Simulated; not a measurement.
Single-point calculation, with input and output: C

- system: C (defect cell, 15 atoms in the cell)
- method: DFT PBE, scalar-relativistic, plane waves, PAW, PAW set soft_1, no spin polarisation

The structure derives from an entry of the Crystallography Open Database. Figures and captions count atoms from 1; the log counts them from 0 in places.

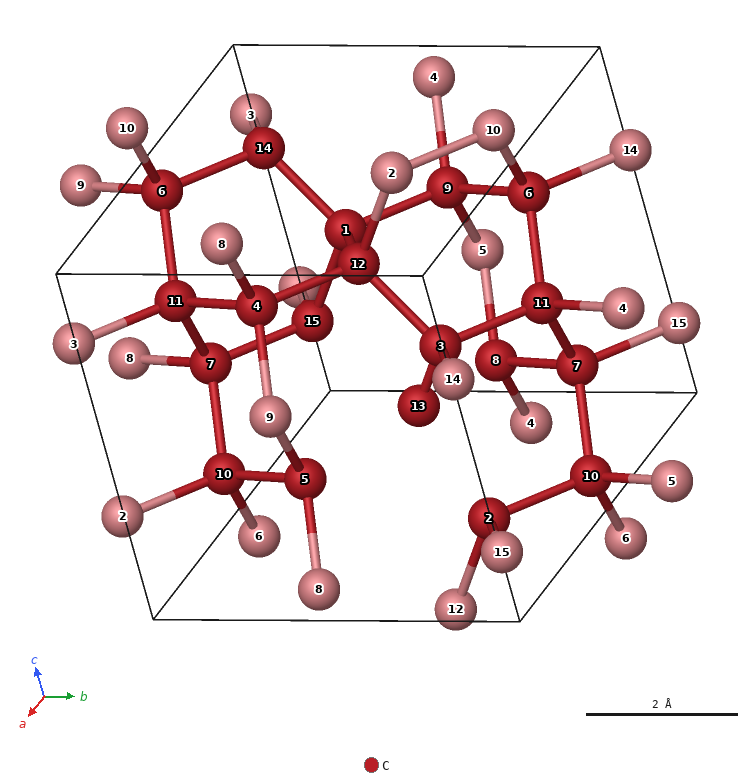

The structure as given in the input (ball-and-stick view of the cell of the calculation, seen at an oblique angle; neighbours outside the cell are drawn fainter; atoms are numbered from 1 in the order of the input).

**Results in brief**

| quantity | value |
| --- | --- |
| outcome | converged |
| electrons treated | 60 |
| free energy | −3745.8001 eV |
| Fermi energy | 12.812 eV |
| gap on the k-point mesh | none (metallic) |
| pressure | 26.97 GPa |
| largest force (length of the vector) | 59.820 eV/Å |
| hardware | 4 threads of Intel Xeon (Granite Rapids), 64 GiB of memory available, shared host |
| wall time | 9 s (CPU time 34 s) |
| peak memory | 0.67 GiB |

**Input file**
```yaml
crystal:
  lattice:
    - [-1.2557909805, -2.1750937819, -4.180323699]
    - [-1.2557909805, -2.1750937819, 4.180323699]
    - [-2.5115819609, 4.3501875638, 0.0]
  atoms:
    - { symbol: C, position: [0.3019679266, 0.36469874, 0.6666666667] }
    - { symbol: C, position: [0.8019679266, 0.86469874, 0.1666666667] }
    - { symbol: C, position: [0.8019679266, 0.86469874, 0.6666666667] }
    - { symbol: C, position: [0.88530126, 0.4480320734, 0.8333333333] }
    - { symbol: C, position: [0.88530126, 0.4480320734, 0.3333333333] }
    - { symbol: C, position: [0.38530126, 0.9480320734, 0.8333333333] }
    - { symbol: C, position: [0.38530126, 0.9480320734, 0.3333333333] }
    - { symbol: C, position: [0.11469874, 0.5519679266, 0.1666666667] }
    - { symbol: C, position: [0.11469874, 0.5519679266, 0.6666666667] }
    - { symbol: C, position: [0.61469874, 0.0519679266, 0.1666666667] }
    - { symbol: C, position: [0.61469874, 0.0519679266, 0.6666666667] }
    - { symbol: C, position: [0.6980320734, 0.63530126, 0.8333333333] }
    - { symbol: C, position: [0.7388373863, 0.7175151223, 0.449851174] }
    - { symbol: C, position: [0.1980320734, 0.13530126, 0.8333333333] }
    - { symbol: C, position: [0.1980320734, 0.13530126, 0.3333333333] }
basis:
  ecutwfc: 420
kpoints:
  mp_grid: { grid: [6, 6, 6] }
hamiltonian:
  xc: pbe
  pseudopotentials: { kind: paw, paw: { folder: soft_1 } }
scf:
  occupations: { method: gaussian, width: 0.05 }
output:
  forces: true
  stress: true
  eigenvalues: true
  write_density: true
  write_potential: true
  elf: true
  volumetric_format: npy
```

Run as:
```bash
dft run input.yaml --threads 4 --pin off --max-ram 8192MiB --backend cpu --events-out ev --progress --plain --runs-dir out
```

**Output**
```
Engine: dft, x86_64-unknown-linux-gnu
Pseudopotentials: kind: paw
Pseudopotential: C, paw, valence charge 4, recommended cutoff 420 eV (normal), [file]
Functional definition: PBE
  parameter kappa = 0.804
  parameter beta = 0.06672455060314922
  exchange = pbe_x(kappa = kappa, mu = beta*pi^2/3)
  correlation = pbe_c(beta = beta)
Crystal: 15 atoms, lattice volume = 91.347 Å³
Basis set: ecut = 420 eV, 1787 PW (Γ), exchange–correlation on 72×72×72 points (8 copies of the dense FFT grid, shifted against one another)
Bands: 45, of which v1, the nominal top of the filled ones, is band 30 counted from 1 (29 counted from 0)
Symmetry: 1 space group operations
Space group: P1 (ITA 1), of the structure as read, at distance tolerance 4.5e-5 Å
k-points: 112 of 216 (time reversal used)
Non-local potential: C, projectors of the file, l = 0: 2, l = 1: 2, l = 2: 1
PAW form: soft (Blöchl's): semilocal exchange-correlation on the pseudo side does not see the compensation charge
PAW one-centre angular grid: C, 110 points (default); XC on 64 Gauss nodes
Initial density: superposition of atomic densities (chi_scale 0.1, normalization cell)
Initial wavefunctions: pseudopotential atomic-orbital guess
Functional: x = pbe(κ = 0.804, μ = 0.2195149727645171), c = pbe(β = 0.06672455060314922)
SCF iter   1: F=—  HF=-3752.002697 eV  |F-HF|=—  |Δ(HF+E_count)|=         —  Δρ=1.61e-1  dr2=1.87e1  ethr=3.10e-3  ⟨swp⟩=6.0  Hψ=21376  notcnv=0  defer=573
preconditioner: auto → Kerker (q_TF=auto, 2.544 Å⁻¹)  [metal: Δε(μ)=0.016 eV  Ē_g=15.903 eV  σ=0.050 eV  W_gap=0.18  n_scr=18 (ndim 8)  ℏωp=30.1 eV  f_vac=0.000  D(μ)=1.69/eV (n_scr^D=12)]
SCF iter   2: F=—  HF=-3747.967281 eV  |F-HF|=—  |Δ(HF+E_count)|=    4.04e0  Δρ=9.21e-2  dr2=6.47e0  ethr=3.10e-3  ⟨swp⟩=3.0  Hψ=10113  notcnv=0  defer=1095
SCF iter   3: F=—  HF=-3745.764678 eV  |F-HF|=—  |Δ(HF+E_count)|=    2.20e0  Δρ=1.20e-2  dr2=9.21e-2  ethr=3.10e-3  ⟨swp⟩=3.1  Hψ=8433  notcnv=0  defer=1095
SCF iter   4: F=—  HF=-3745.797469 eV  |F-HF|=—  |Δ(HF+E_count)|=   3.28e-2  Δρ=2.29e-3  dr2=4.38e-3  ethr=1.53e-4  ⟨swp⟩=3.2  Hψ=9884  notcnv=0  defer=1081
SCF iter   5: F=—  HF=-3745.799894 eV  |F-HF|=—  |Δ(HF+E_count)|=   2.42e-3  Δρ=5.87e-4  dr2=3.04e-4  ethr=7.30e-6  ⟨swp⟩=2.4  Hψ=6755  notcnv=0  defer=1081
SCF iter   6: F=—  HF=-3745.800154 eV  |F-HF|=—  |Δ(HF+E_count)|=   2.60e-4  Δρ=1.32e-4  dr2=2.40e-5  ethr=5.07e-7  ⟨swp⟩=2.0  Hψ=7314  notcnv=0  defer=1081
SCF iter   7: F=—  HF=-3745.800145 eV  |F-HF|=—  |Δ(HF+E_count)|=   8.30e-6  Δρ=3.70e-5  dr2=2.16e-6  ethr=4.01e-8  ⟨swp⟩=2.3  Hψ=6688  notcnv=0  defer=1081
SCF iter   8: F=—  HF=-3745.800145 eV  |F-HF|=—  |Δ(HF+E_count)|=   2.40e-7  Δρ=9.57e-6  dr2=1.26e-7  ethr=3.60e-9  ⟨swp⟩=2.2  Hψ=6880  notcnv=0  defer=1081
SCF iter   9: F=-3745.800145 eV  HF=-3745.800145 eV  |F-HF|=1.73e-9  |Δ(HF+E_count)|=   2.32e-8  Δρ=2.43e-6  dr2=6.93e-9  ethr=1.67e-10  ⟨swp⟩=17.8  Hψ=39872  notcnv=0
SCF 1 converged in 9 iterations: F = -3745.800145 eV  dr2 = 6.93e-9
  greatest PAW one-centre occupation: 0.764 electrons in one spin orbital (limit 2), on the C atom at site 2 (counted from 0), in its partial waves of l = 1
SCF converged after 9 iterations
Free energy (F): -3745.800145 eV
Harris-Foulkes:  -3745.800145 eV  (|F-HF|=1.73e-9)
Internal energy: -3745.798004 eV  (E = F + TS)
E sigma→0 (E₀):  -3745.799075 eV
Entropy (-TS):   -0.002141 eV (-0.143 meV/atom)
Fermi energy:    12.812268 eV
--- Per-component energies (eV) ---
  E_band       = 192.022999
  E_kinetic    = 1338.634975
  E_local      = -1062.785606  (includes V_loc(G=0)·N_el)
  E_nonlocal   = 357.604634
  E_hartree    = 276.355614
  E_xc         = -710.955476
  E_vxc        = -877.296923  (∫ρ·V_xc dr)
  E_paw        = -1500.784693  (= ΣΔE_a)
  E_vpaw       = -116.845260  (= ΣTr[D̂ρ^β])
  E_aug_tail   = 0.000308  (compensation charges beyond the density's cutoff)
  E_ewald      = -2443.867760
  E_smearing   = -0.002141  (= −TS)
  E_closure    = -0.000000  (closes the sum)
  Σ components = -3745.800145   (vs F -3745.800145, Δ=0.00e0)
--- Forces (eV/Å), atoms counted from 1 ---
  atom   1  C     -0.18889138    -0.36545958     0.58738624
  atom   2  C     -2.07841368     0.18733361     1.85083720
  atom   3  C    -40.45146960    25.66589373    19.18991609
  atom   4  C     -0.40388268     0.11052419    -1.03587276
  atom   5  C     -1.46871130     0.65055115    -0.44829082
  atom   6  C     -0.08399880     0.14660436     0.45456297
  atom   7  C      0.57797525    -0.19602958    -0.34638569
  atom   8  C     -0.45147080     0.73817341     3.37922157
  atom   9  C      0.28864097    -0.00061316    -0.31953708
  atom  10  C     -0.33479808    -0.27206788     0.52236023
  atom  11  C     -0.76209355     0.05353818     2.38122893
  atom  12  C     -0.98334986     3.58052120    -0.66753986
  atom  13  C     45.53225670   -31.48384174   -22.67068748
  atom  14  C      0.44379339    -1.48566810    -1.93446772
  atom  15  C      0.36438181     2.67054834    -0.94270935
  max |Σ_I F_I| component: 3.16e-5 eV/Å
--- Stress (GPa, compression-positive) ---
       58.190046     -31.760923     -22.891331
      -31.760923      11.405113      11.017705
      -22.891333      11.017710      11.310073
  P = ⅓ Tr σ = 26.9684 GPa (269.684 kbar)
--- Band table (eV; the first three rows and the last of 112) ---
  k-point 0: bands = ["-9.4121", "-5.7114", "-3.5590", "-3.2269", "-2.6717", "-2.5486", "-2.3437", "-1.5329", "-0.9611", "-0.3432", "-0.2100", "0.5430", "1.3631", "2.0199", "4.2171", "5.2157", "5.6784", "5.8721", "6.4530", "7.1173", "7.3969", "7.4380", "8.2882", "8.3298", "8.7802", "9.0818", "10.5188", "10.9950", "11.1871", "13.6322", "14.4740", "14.6307", "15.8594", "17.1390", "17.5797", "18.1528", "18.2945", "18.4120", "18.5792", "18.6880", "18.9109", "19.4786", "19.9779", "20.5373", "21.2206"]
  k-point 1: bands = ["-9.2919", "-5.8626", "-4.2813", "-3.3008", "-2.8512", "-2.7191", "-2.0023", "-1.1322", "-0.6172", "-0.0244", "0.1947", "0.3753", "1.5469", "2.6956", "3.6447", "5.2530", "5.7195", "6.0104", "6.5144", "6.7797", "6.9624", "7.4098", "7.7050", "8.4090", "8.8171", "8.9782", "10.0417", "10.5791", "10.9682", "13.2683", "14.2658", "14.7453", "16.1921", "17.2335", "17.7482", "18.4094", "18.5518", "18.7383", "19.1614", "19.3055", "19.3662", "19.6080", "20.3285", "20.6809", "21.4631"]
  k-point 2: bands = ["-8.9878", "-6.3904", "-4.8486", "-3.2775", "-3.1446", "-2.8759", "-2.2845", "-0.7531", "-0.4069", "0.6348", "1.1897", "1.4238", "2.0033", "3.0535", "4.0333", "4.6918", "5.1914", "5.3982", "5.7429", "6.3548", "6.6718", "7.1400", "8.0193", "8.2947", "8.6680", "8.8622", "9.2481", "10.0328", "10.6289", "12.4357", "13.9110", "14.6199", "16.8575", "17.4928", "18.1081", "18.5363", "19.0449", "19.1703", "19.6934", "19.9955", "20.4513", "21.0146", "21.2922", "21.6478", "21.9662"]
  k-point 111: bands = ["-7.9661", "-6.3747", "-5.6931", "-5.2357", "-4.9694", "-3.1971", "-0.9113", "-0.0396", "0.7305", "1.7981", "2.3238", "2.9695", "3.3719", "3.8101", "4.2364", "4.9548", "5.0817", "5.4749", "5.6710", "6.0486", "6.2673", "6.6607", "6.9653", "7.1062", "7.4318", "8.4107", "8.6148", "9.0528", "10.4576", "10.8930", "12.2258", "14.0903", "16.4412", "17.3898", "18.1415", "18.4227", "18.6528", "19.2173", "19.6211", "21.6206", "21.8096", "22.0551", "22.2864", "22.5477", "22.6261"]
```

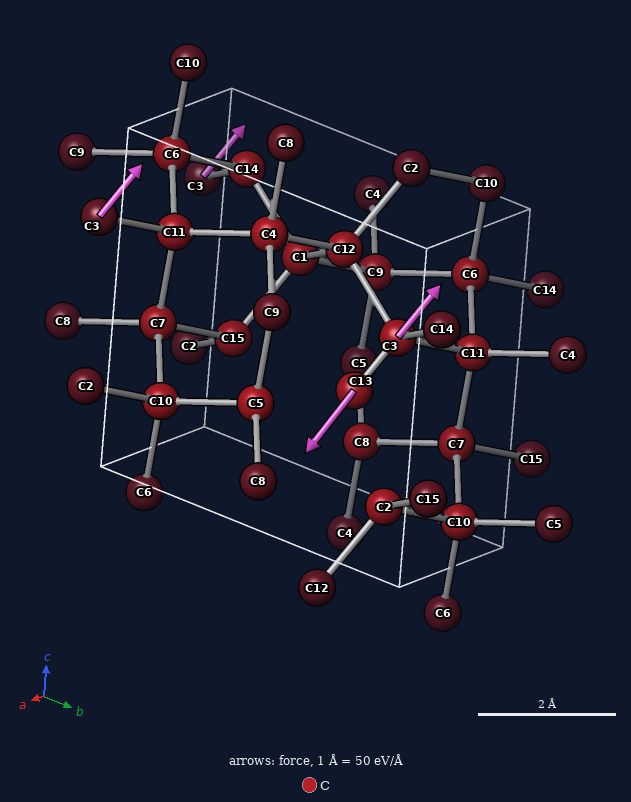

Forces on the atoms as pink arrows (ball-and-stick view of the cell of the calculation, seen slightly off an axis; neighbours outside the cell are drawn fainter; atoms are numbered from 1 in the order of the input); the smallest are left out. The largest act on C13 (59.82 eV/Å); C3 (51.61 eV/Å). The geometry is not a stationary point of this energy.

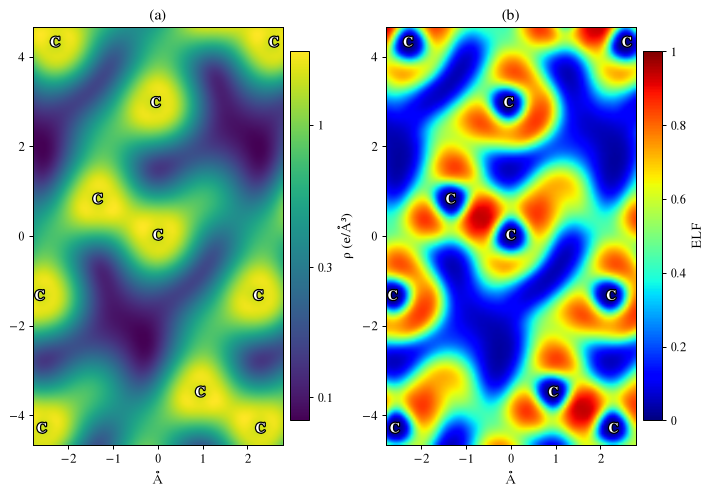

(a) valence electron density; (b) ELF on the (001) plane of the calculation cell. The section cuts through C sites. Away from the nuclei the density in this plane falls to 0.08 e/Å³ at its lowest. Core electrons are frozen (PAW), so the fields are smoothed inside the atomic spheres.
